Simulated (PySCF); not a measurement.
# MgH2 (SMILES [H][Mg][H]) at PBE0/ccECP-cc-pVDZ (core potential)

Aim: the vertical ionisation energy of MgH2 at PBE0/ccECP-cc-pVDZ (core potential), from 2 runs. Input form: a Python script.

Program for the calculation: PySCF 2.14.0.

6 further runs of the same task are left out: 6 set aside as unsound or not needed.

## (1) The system as given

MgH2 has 3 atoms, charge 0, and is taken as a singlet. SMILES: `[H][Mg][H]`. Geometry: a GFN2-xTB relaxation, a rough one for these elements and not checked as a minimum.

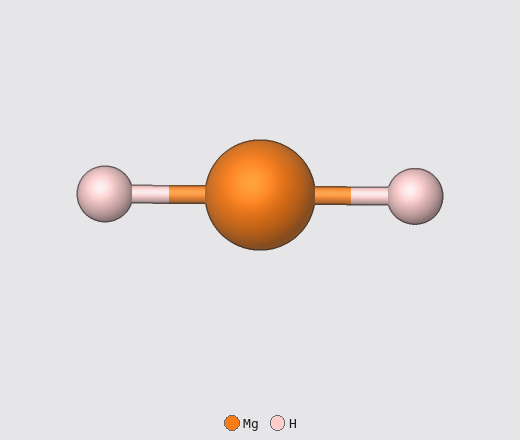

The structure, seen from a chosen angle (magnesium orange, hydrogen pink).

## (2) A single-point energy at PBE0/ccECP-cc-pVDZ (core potential)

File input.py:

```python
# MgH2
from pyscf import gto, dft

mol = gto.M(
    atom=[
    ('Mg', (0.000850, 0.000480, 0.000960)),
    ('H', (-0.017730, -0.021700, 1.630720)),
    ('H', (0.016880, 0.021220, -1.631680)),
],
    max_memory=1860,
    ecp={'Mg': 'ccecp', 'H': 'ccecp'},
    verbose=4,
    basis='ccecp-cc-pvdz',
)

ks = dft.RKS(mol, xc='pbe0')
ks.conv_tol = 1e-10
ks.grids.level = 5
ks.kernel()
if not ks.converged:
    ks = ks.newton().run(ks.mo_coeff, ks.mo_occ)

e_final = ks.e_tot
print(f'total energy: {e_final:.8f} hartree')
```

Launch:

```sh
$ OMP_NUM_THREADS=1 python input.py
```

Output:

```text
PySCF version 2.14.0

[INPUT] num. atoms = 3
[INPUT] num. electrons = 4
[INPUT] charge = 0
[INPUT] spin (= nelec alpha-beta = 2S) = 0
[INPUT] symmetry False subgroup None
[INPUT] Mole.unit = angstrom
[INPUT] Symbol           X                Y                Z      unit          X                Y                Z       unit  Magmom
[INPUT]  1 Mg     0.000850000000   0.000480000000   0.000960000000 AA    0.001606267206   0.000907068540   0.001814137080 Bohr   0.0
[INPUT]  2 H     -0.017730000000  -0.021700000000   1.630720000000 AA   -0.033504844189  -0.041007056903   3.081614185851 Bohr   0.0
[INPUT]  3 H      0.016880000000   0.021220000000  -1.631680000000 AA    0.031898576983   0.040099988363  -3.083428322930 Bohr   0.0

nuclear repulsion = 1.45963594924173
number of shells = 11
number of NR pGTOs = 73
number of NR cGTOs = 23
basis = ccecp-cc-pvdz
ecp = {'Mg': 'ccecp', 'H': 'ccecp'}

******** <class 'pyscf.dft.rks.RKS'> ********
method = RKS
initial guess = minao
damping factor = 0
level_shift factor = 0
DIIS = <class 'pyscf.scf.diis.CDIIS'>
diis_start_cycle = 1
diis_space = 8
diis_damp = 0
SCF conv_tol = 1e-10
SCF conv_tol_grad = None
SCF max_cycles = 50
direct_scf = True
direct_scf_tol = 1e-13
XC library pyscf.dft.libxc version 7.0.0
    S. Lehtola, C. Steigemann, M. J.T. Oliveira, and M. A.L. Marques.,  SoftwareX 7, 1–5 (2018)
XC functionals = pbe0
radial grids:
    Treutler-Ahlrichs [JCP 102, 346 (1995); DOI:10.1063/1.469408] (M4) radial grids

becke partition: Becke, JCP 88, 2547 (1988); DOI:10.1063/1.454033
pruning grids: <function nwchem_prune>
grids dens level: 5
symmetrized grids: False
atomic radii adjust function: <function treutler_atomic_radii_adjust>
small_rho_cutoff = 0
Set gradient conv threshold to 1e-05
Initial guess from minao.
tot grids = 88728
init E= -1.76125108397763
  HOMO = -0.295250240665849  LUMO = -0.0378685216090415  gap/eV = 7.00371
cycle= 1 E= -1.96996164417057  delta_E= -0.209  |g|= 0.131  |ddm|= 2.06
  HOMO = -0.245615365946771  LUMO = -0.0213221454972644  gap/eV = 6.10333
cycle= 2 E= -1.97784976008366  delta_E= -0.00789  |g|= 0.0368  |ddm|= 0.635
  HOMO = -0.267704611404101  LUMO = -0.0235510093618447  gap/eV = 6.64376
cycle= 3 E= -1.97877422644421  delta_E= -0.000924  |g|= 0.00356  |ddm|= 0.14
  HOMO = -0.266141818023065  LUMO = -0.0228526500784084  gap/eV = 6.62024
cycle= 4 E= -1.97878127874612  delta_E= -7.05e-06  |g|= 6.82e-05  |ddm|= 0.0146
  HOMO = -0.266171409305168  LUMO = -0.0228827668492026  gap/eV = 6.62022
cycle= 5 E= -1.97878128154604  delta_E= -2.8e-09  |g|= 7.2e-06  |ddm|= 0.000344
  HOMO = -0.266171194764663  LUMO = -0.0228830750158651  gap/eV = 6.62021
cycle= 6 E= -1.97878128158141  delta_E= -3.54e-11  |g|= 2.84e-06  |ddm|= 4.3e-05
  HOMO = -0.26617157635373  LUMO = -0.0228833269633541  gap/eV = 6.62021
Extra cycle  E= -1.97878128158552  delta_E= -4.11e-12  |g|= 1.4e-06  |ddm|= 1.46e-05
converged SCF energy = -1.97878128158552
total energy: -1.97878128 hartree
```

It took 1.6 s on 1 thread of Arm Neoverse V1, shared host; peak memory 0.17 GiB.

## (3) The doublet cation at the same level

File job.py:

```python
from pyscf import gto, dft

system = gto.M(
    atom=[
    ('Mg', (0.000850, 0.000480, 0.000960)),
    ('H', (-0.017730, -0.021700, 1.630720)),
    ('H', (0.016880, 0.021220, -1.631680)),
],
    spin=1,
    max_memory=1860,
    ecp='ccecp',
    verbose=4,
    basis='ccecp-cc-pvdz',
    charge=1,
)

mf = dft.UKS(system)
mf.xc = 'pbe0'
mf.grids.level = 5
mf.conv_tol = 1e-10
mf.kernel()
if not mf.converged:
    mf = mf.newton().run(mf.mo_coeff, mf.mo_occ)

etot = mf.e_tot
print('Final energy', etot)
```

Launch:

```sh
$ OMP_NUM_THREADS=1 python job.py
```

Output:

```text
PySCF version 2.14.0

[INPUT] num. atoms = 3
[INPUT] num. electrons = 3
[INPUT] charge = 1
[INPUT] spin (= nelec alpha-beta = 2S) = 1
[INPUT] symmetry False subgroup None
[INPUT] Mole.unit = angstrom
[INPUT] Symbol           X                Y                Z      unit          X                Y                Z       unit  Magmom
[INPUT]  1 Mg     0.000850000000   0.000480000000   0.000960000000 AA    0.001606267206   0.000907068540   0.001814137080 Bohr   0.0
[INPUT]  2 H     -0.017730000000  -0.021700000000   1.630720000000 AA   -0.033504844189  -0.041007056903   3.081614185851 Bohr   0.0
[INPUT]  3 H      0.016880000000   0.021220000000  -1.631680000000 AA    0.031898576983   0.040099988363  -3.083428322930 Bohr   0.0

nuclear repulsion = 1.45963594924173
number of shells = 11
number of NR pGTOs = 73
number of NR cGTOs = 23
basis = ccecp-cc-pvdz
ecp = ccecp

******** <class 'pyscf.dft.uks.UKS'> ********
method = UKS
initial guess = minao
damping factor = 0
level_shift factor = 0
DIIS = <class 'pyscf.scf.diis.CDIIS'>
diis_start_cycle = 1
diis_space = 8
diis_damp = 0
SCF conv_tol = 1e-10
SCF conv_tol_grad = None
SCF max_cycles = 50
direct_scf = True
direct_scf_tol = 1e-13
number electrons alpha = 2  beta = 1
XC library pyscf.dft.libxc version 7.0.0
    S. Lehtola, C. Steigemann, M. J.T. Oliveira, and M. A.L. Marques.,  SoftwareX 7, 1–5 (2018)
XC functionals = pbe0
radial grids:
    Treutler-Ahlrichs [JCP 102, 346 (1995); DOI:10.1063/1.469408] (M4) radial grids

becke partition: Becke, JCP 88, 2547 (1988); DOI:10.1063/1.454033
pruning grids: <function nwchem_prune>
grids dens level: 5
symmetrized grids: False
atomic radii adjust function: <function treutler_atomic_radii_adjust>
small_rho_cutoff = 0
Set gradient conv threshold to 1e-05
tot grids = 88728
init E= -1.76125108397763
[... the frontier-level lines of each cycle are left out ...]

cycle= 1 E= -1.60944523158712  delta_E= 0.152  |g|= 0.0823  |ddm|= 1.59
cycle= 2 E= -1.62087396368483  delta_E= -0.0114  |g|= 0.0167  |ddm|= 0.506
cycle= 3 E= -1.62154883921327  delta_E= -0.000675  |g|= 0.00635  |ddm|= 0.106
cycle= 4 E= -1.62164935949004  delta_E= -0.000101  |g|= 0.0032  |ddm|= 0.0491
cycle= 5 E= -1.62166104781053  delta_E= -1.17e-05  |g|= 0.00248  |ddm|= 0.0242
cycle= 6 E= -1.62167169833026  delta_E= -1.07e-05  |g|= 8.85e-05  |ddm|= 0.0118
cycle= 7 E= -1.62167171116676  delta_E= -1.28e-08  |g|= 4.91e-06  |ddm|= 0.000622
cycle= 8 E= -1.62167171119025  delta_E= -2.35e-11  |g|= 9.64e-07  |ddm|= 2.25e-05
Extra cycle  E= -1.62167171119038  delta_E= -1.31e-13  |g|= 7.4e-07  |ddm|= 6.77e-06
converged SCF energy = -1.62167171119038  <S^2> = 0.78322107  2S+1 = 2.0329497
Final energy -1.6216717111903767
```

Wall time 2.3 s (1 thread of Arm Neoverse V1, shared host); peak memory 0.19 GiB.

## (4) Summary of results

Level: PBE0/ccECP-cc-pVDZ (core potential).

| quantity | value |
| --- | --- |
| singlet MgH2: total energy | -1.97878 Eh |
| singlet MgH2: dipole moment | 0.01 D |
| singlet MgH2: HOMO energy | -7.24 eV |
| singlet MgH2: LUMO energy | -0.62 eV |
| singlet MgH2: HOMO–LUMO gap | 6.62 eV |
| doublet cation: total energy | -1.62167 Eh |
| doublet cation: HOMO energy (highest over α and β) | -15.00 eV |
| doublet cation: LUMO energy (lowest over α and β) | -12.16 eV |
| doublet cation: ⟨S²⟩ | 0.783 |
| vertical ionisation energy (to the doublet cation) | 9.717 eV |

In words: Removing an electron at fixed nuclei costs 9.72 eV (938 kJ/mol). −ε(HOMO) before ionisation, 7.24 eV, is 2.47 eV below this ionisation energy. Mulliken charges (singlet MgH2) run from -0.11 on H3 to +0.21 on Mg1; they depend strongly on the basis. Mulliken charges (doublet cation) run from +0.14 on H2 to +0.72 on Mg1; they depend strongly on the basis.
